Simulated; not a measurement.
**CH5 (doublet): correlated methods under varied settings at distance H1–H2 along a hydrogen transfer = 1.160 Å**

What do other methods, bases and active spaces give for CH5 (doublet) at this geometry, and how long do they take?

Program: an electronic-structure code, Gaussian basis. Level of theory: the settings change from run to run. These are calculated values, not measurements.

### 1 What is computed

The geometry derives from fragments relaxed apart (PBE0/def2-TZVP) and kept rigid, so it is no stationary point. A hydrogen atom is moved between rigid fragments.

6 atoms, charge 0, spin multiplicity 2.

Atoms are counted from 1 here; the program's logs count them from 0.

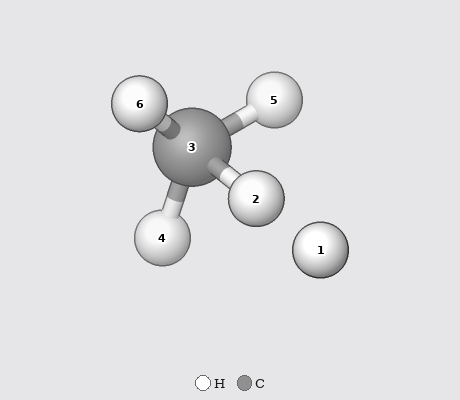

The geometry (hydrogen white, carbon grey); atoms are numbered from 1 in the order of the file.

### 2 HF/cc-pVDZ

in.yaml

```yaml
crystal:
  periodic: [false, false, false]
  atoms:
    - {symbol: H, position_ang: [-2.113397, 0.000000, 0.000000]}
    - {symbol: H, position_ang: [-0.953397, 0.000000, 0.000000]}
    - {symbol: C, position_ang: [0.205603, 0.000000, 0.000000]}
    - {symbol: H, position_ang: [0.205603, -1.080023, 0.000000]}
    - {symbol: H, position_ang: [0.205603, 0.540011, 0.935327]}
    - {symbol: H, position_ang: [0.205603, 0.540012, -0.935327]}
basis:
  gaussian: {orbitals: cc-pVDZ}
magnetization: {spin_polarized: true, initial_magnetization: 1}
hamiltonian: {xc: hf}
output: {orbitals: {seedname: orbitals}}
```

Launch:

```console
> dft run in.yaml --threads 1 --pin off --events-out ev --progress --plain --max-ram 2393MiB
```

The log of the run:

```text
Functional definition: HF
  name "HF"
  cite "Fock, Z. Phys. 61, 126 (1930) doi:10.1007/BF01340294"
  parent pbe
  exchange = exact_x
  correlation = 0
345 factors; integrals over basis functions are off by at most 1.2e-3 eV
mean field evaluation 1: about -1104.5841 eV, gradient 1.3e1 eV
mean field evaluation 2: about -1104.5844 eV, gradient 1.3e1 eV
mean field evaluation 4: about -1105.8277 eV, gradient 2.0e0 eV
mean field evaluation 8: about -1105.8919 eV, gradient 5.0e-4 eV
mean field -1105.89180869 eV, -40.6407743690 hartree, gradient 1.3e-5 eV, S^2 0.774725; 0 other end points of the search recorded, 0 dependent functions left out
reference -1105.89180869 eV, -40.6407743690 hartree; 6, 5 occupied and 33, 34 virtual orbitals, 345 factors
Total energy: -1105.89180869 eV, -40.6407743690 hartree
```

It took 0.12 s on 1 thread of Intel Xeon 6975P-C, shared host.

From the report: ⟨S²⟩ of the determinant 0.775 (pure doublet: 0.75).

### 3 CCSD on ROHF/def2-TZVP

Edit in.yaml of step 2 so:

```diff
@@ -10,5 +10,5 @@
 basis:
-  gaussian: {orbitals: cc-pVDZ}
-magnetization: {spin_polarized: true, initial_magnetization: 1}
-hamiltonian: {xc: hf}
-output: {orbitals: {seedname: orbitals}}
+  gaussian: {orbitals: def2-TZVP, fitting: {mean_field: def2-universal-jkfit}}
+magnetization: {spin_polarized: false, initial_magnetization: 1}
+correlation: {method: ccsd, electrons: outside_noble_gas}
+output: {forces: true}
```

Launched as before.

The log of the run, shortened:

```text
Functional definition: HF
  name "HF"
  cite "Fock, Z. Phys. 61, 126 (1930) doi:10.1007/BF01340294"
  parent pbe
[...]
165 factors; integrals over basis functions are off by at most 6.7e-1 eV
[...]
mean field -1106.12629620 eV, -40.6493916262 hartree, gradient 8.9e-7 eV, S^2 0.750000; 0 other end points of the search recorded, 0 dependent functions left out
[...]
1 core orbitals not correlated: weight in the atoms' cores, before any rotation towards them, 1.000 or more for the frozen orbitals, at most 0.000 for the correlated occupied ones
reference -1106.12629620 eV, -40.6493916262 hartree; 5, 4 occupied and 55, 56 virtual orbitals, 165 factors
second order -5.46876760 eV of doubles, -0.06884141 eV of singles
cycle   1  -5.97315188 eV  change   -4.3e-1 eV  update   5.2e-2
[...]
cycle  11  -6.19201857 eV  change    5.2e-7 eV  update   1.9e-6
[...]
Total energy: -1112.31831478 eV, -40.8769441116 hartree
Atom 0 at    -2.113397     0.000000     0.000000 Å, force    -0.398493     0.000000     0.000000 eV/Å
Atom 1 at    -0.953397     0.000000     0.000000 Å, force    -0.632400    -0.000000     0.000000 eV/Å
Atom 2 at     0.205603     0.000000     0.000000 Å, force    -2.890088    -0.000009    -0.000000 eV/Å
Atom 3 at     0.205603    -1.080023     0.000000 Å, force     1.306993    -0.159805     0.000000 eV/Å
Atom 4 at     0.205603     0.540011     0.935327 Å, force     1.306993     0.079907     0.138406 eV/Å
Atom 5 at     0.205603     0.540012    -0.935327 Å, force     1.306993     0.079907    -0.138406 eV/Å
Dipole moment:     0.041364     0.000000    -0.000000 e Å
```

Run time: 1.9 s. Hardware: 1 thread of Intel Xeon 6975P-C, shared host.

From the report: correlation -6.1920 eV; T1 0.023; largest double amplitude 0.05.

### 4 CCSDT on ROHF/cc-pVDZ

Edit in.yaml of step 3 so:

```diff
@@ -10,5 +10,4 @@
 basis:
-  gaussian: {orbitals: def2-TZVP, fitting: {mean_field: def2-universal-jkfit}}
+  gaussian: {orbitals: cc-pVDZ}
 magnetization: {spin_polarized: false, initial_magnetization: 1}
-correlation: {method: ccsd, electrons: outside_noble_gas}
-output: {forces: true}
+correlation: {method: ccsdt, electrons: outside_noble_gas}
```

The command is unchanged.

The log of the run, shortened:

```text
Functional definition: HF
  name "HF"
  cite "Fock, Z. Phys. 61, 126 (1930) doi:10.1007/BF01340294"
  parent pbe
[...]
717 factors; integrals over basis functions are off by at most 2.2e-7 eV
[...]
mean field -1105.73769831 eV, -40.6351109169 hartree, gradient 1.3e-6 eV, S^2 0.750000; 0 other end points of the search recorded, 0 dependent functions left out
1 core orbitals not correlated: weight in the atoms' cores, before any rotation towards them, 1.000 or more for the frozen orbitals, at most 0.000 for the correlated occupied ones
reference -1105.73769831 eV, -40.6351109169 hartree; 5, 4 occupied and 33, 34 virtual orbitals, 717 factors
second order -4.76308392 eV of doubles, -0.06762750 eV of singles
cycle   1  -5.31460344 eV  change   -4.8e-1 eV  update   5.6e-2
[...]
cycle  13  -5.67023532 eV  change   -5.3e-7 eV  update   9.8e-7
Total energy: -1111.40793363 eV, -40.8434882215 hartree
```

Run time: 2.7 s. Hardware: 1 thread of Intel Xeon 6975P-C, shared host.

From the report: correlation -5.6702 eV; T1 0.024; largest double amplitude 0.06.

### 5 CISD/def2-SVPD

Edit in.yaml of step 4 so:

```diff
@@ -10,4 +10,5 @@
 basis:
-  gaussian: {orbitals: cc-pVDZ}
+  gaussian: {orbitals: def2-SVPD}
 magnetization: {spin_polarized: false, initial_magnetization: 1}
-correlation: {method: ccsdt, electrons: outside_noble_gas}
+correlation: {active_space: {ras: {orbitals: [4, 1, 54], electrons: 9, max_holes: 2, max_particles: 2}, fixed_orbitals: true}}
+accuracy: high
```

Launched as before.

The log of the run:

```text
Functional definition: HF
  name "HF"
  cite "Fock, Z. Phys. 61, 126 (1930) doi:10.1007/BF01340294"
  parent pbe
  exchange = exact_x
  correlation = 0
1178 factors; integrals over basis functions are off by at most 3.1e-9 eV
mean field evaluation 1: about -1103.7826 eV, gradient 1.7e1 eV
mean field evaluation 2: about -1103.7827 eV, gradient 1.7e1 eV
mean field evaluation 4: about -1104.8569 eV, gradient 2.7e0 eV
mean field evaluation 8: about -1104.9524 eV, gradient 2.1e-3 eV
mean field -1104.95235267 eV, -40.6062499969 hartree, gradient 1.5e-8 eV, S^2 0.750000; 0 other end points of the search recorded, 0 dependent functions left out
reference -1104.95235267 eV, -40.6062499969 hartree; 6, 5 occupied and 54, 55 virtual orbitals, 1178 factors
state -1110.39176534 eV, -40.8061447256 hartree
Total energy: -1110.39176534 eV, -40.8061447256 hartree
```

Wall time 2.4 s (1 thread of Intel Xeon 6975P-C, shared host).

From the report: 62,912 determinants.

### 6 The runs in one table

Where basis and cores are those of an earlier UCCSDT(Q)/cc-pVDZ run (-1111.4140 eV), and the state is the same kind, the miss against it is given.

| level | correlated | functions | energy (eV) | from UCCSDT(Q) (meV) | time |
| --- | --- | --- | --- | --- | --- |
| HF/cc-pVDZ |  | 39 | -1105.8918 | 5522.2 | 0.12 s |
| CCSD on ROHF/def2-TZVP | outside noble gas | 61 | -1112.3183 |  | 1.9 s |
| CCSDT on ROHF/cc-pVDZ | outside noble gas | 39 | -1111.4079 | 6.0 | 2.7 s |
| CISD/def2-SVPD | outside noble gas | 60 | -1110.3918 |  | 2.4 s |

### 7 What came out

```
            quantity                             value
                runs                                 4
            quickest                HF/cc-pVDZ, 0.12 s
             slowest      CCSDT on ROHF/cc-pVDZ, 2.7 s
nearest to UCCSDT(Q)  CCSDT on ROHF/cc-pVDZ (+6.0 meV)
```

Total energies in different bases or with other cores can't be set against each other. CCSDT on ROHF/cc-pVDZ took 23 times as long as HF/cc-pVDZ. Among the comparable runs the misses span +6 to +5522 meV.
